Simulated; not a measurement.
# Formation energy of Au_Ge in Ge₃N₄

Au on a Ge site (Au_Ge) in Ge₃N₄ (P6₃/m), in a supercell of 56 atoms. The energies are PBEsol results of an electronic-structure code. Formation energies are given with chemical potentials of the pure elements. For Ge that is the Ge-rich limit. Other conditions shift all charge states alike, by an amount that depends on the compounds of Au too. The solid line is the lowest formation energy, dotted lines continue each charge state, and the slope is the charge.

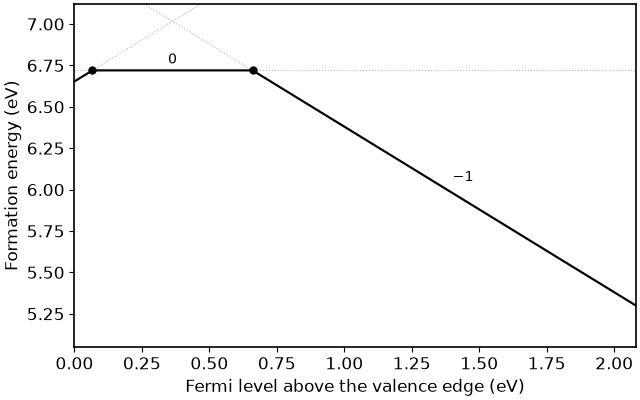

As the Fermi level rises through the gap, the lowest state goes +1 → 0 → −1. The transition levels are ε(+1/0) = 0.07 eV and ε(0/−1) = 0.66 eV above the valence edge. ε(+1/0) lies so close to a band edge that a cell of 56 atoms can't tell it from a shallow level.

Charge states from +1 to −2 were run. In charge state −2 carriers would sit in a band of the host, so it is left out. The corrections for finite cell size reach 0.34 eV. PBEsol gives a gap of 2.08 eV, probably less than the measured one, and it can misplace deep levels by several tenths of an eV. Au is taken from the pure element. If one of its compounds is more stable under these conditions, the defect costs more, by the same amount in every charge state. The host's structure is taken as given; whether Ge₃N₄ has it at room conditions isn't tested.

Unless a measurement is named, the values are calculated.

Measured cost of this study's runs, whether or not they are used above, all on 4 threads of Arm Neoverse V1, shared host:

| run | level | formula | atoms | charge | k-mesh | cutoff | runs | wall time |
| --- | --- | --- | --- | --- | --- | --- | --- | --- |
| relaxation of atoms | PBEsol, spin-polarised | Ge23AuN32 | 56 | -2 to +1 | 1×1×1 | 420 eV | 5 | 3.2 to 6 min each |
| relaxation of atoms | PBEsol | Ge23AuN32 | 56 | -1 to +1 | 1×1×1 | 420 eV | 2 | 2.4 to 3.1 min each |
| relaxation of atoms | PBEsol | Ge3N4 | 28 | 0 | 1×1×2 | 420 eV | 1 | 9.7 s |
| SCF and bands | PBEsol | Ge3N4 | 14 | 0 | 4×4×9 | 420 eV | 2 | 80 to 82 s each |
| SCF and fields at the nuclei, from a saved state | PBEsol, spin-polarised | Ge23AuN32 | 56 | -2 to +1 | 2×2×2 | 420 eV | 5 | 2.5 to 2.7 min each |
| SCF, from a saved state | PBEsol, spin-polarised | Ge23AuN32 | 56 | 0 | 2×2×2 | 420 eV | 5 | 3.2 to 4.1 min each |
| SCF, from a saved state | PBEsol | Ge23AuN32 | 56 | -1 to +1 | 2×2×2 | 420 eV | 2 | 77 to 78 s each |
| SCF | PBEsol | Ge3N4 | 28 | 0 | 2×2×4 | 420 eV | 1 | 18 s |
| place-levels (post-processing) | PBEsol | Ge23AuN32 | 56 | 0 | – | – | 1 | 0.81 s |

Each time is that of one step. Some steps read the files of earlier runs, which need not all be listed here.
